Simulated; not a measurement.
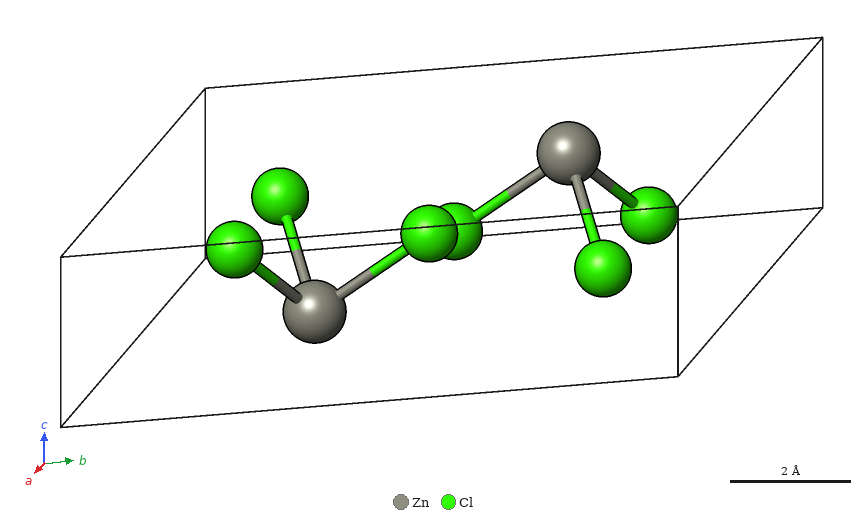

Shown here is a ball-and-stick view of the crystal, taken slightly off an axis. Thin lines show the conventional unit cell, with boundary atoms drawn in all their periodic places. Cell: a = 10.79 Å, b = 10.79 Å, c = 2.95 Å, α = 90.00°, β = 90.00°, γ = 120.00°.

The structure was taken from a structure type filled with these elements by a generator (whether the compound takes this form wasn't checked). Earlier steps of the study may have refined or changed the cell and positions. The program was used for an electronic-structure calculation on it.

State composition, symmetry and coordination.

Answer. It has the composition ZnCl3. The symmetry is that of P6_3/mmc (No. 194), on a primitive hexagonal lattice. With Z = 2, the cell contains 2 Zn, 6 Cl. The coordination shell of Zn holds six Cl in a distorted trigonal prismatic arrangement at about 2.5 Å. Cl is linked to two Zn in a bent arrangement at about 2.5 Å. The bonds build ZnCl3 chains along [001].

Method used: DFT PBE, scalar-relativistic, plane waves, PAW. It ran with an energy cutoff of 420 eV, a 6×6×14 k-point grid, Gaussian smearing of 0.1 eV, no spin polarisation.

What is the electronic character?

Answer. A metal: bands cross the Fermi level.

How are the electrons shared out in a Bader analysis?

Answer. Zn +1.15 e; Cl -0.38 e.

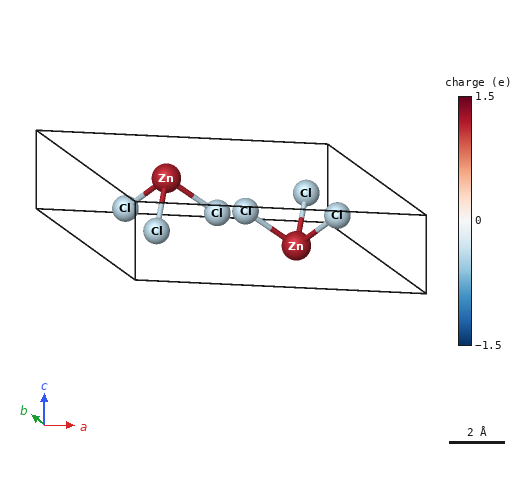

The atoms coloured by those charges. The run's cell of 8 atoms is drawn.

Does the calculation find this structure at rest?

Answer. Yes. All forces vanish to within 0.01 eV/Å. The pressure is 0.0 GPa, close to zero.

Time and hardware: the PBE single point behind this (8 atoms in its input) needed 3.1 min of wall time on one thread of Arm Neoverse V2, with a peak memory of 1.4 GiB. Launch command: `dft run input.yaml --threads 1 --pin off --max-ram 2560MiB --backend cpu --events-out ev --progress --plain --runs-dir out`. The host was shared, so the time is rough. The program was a development build.
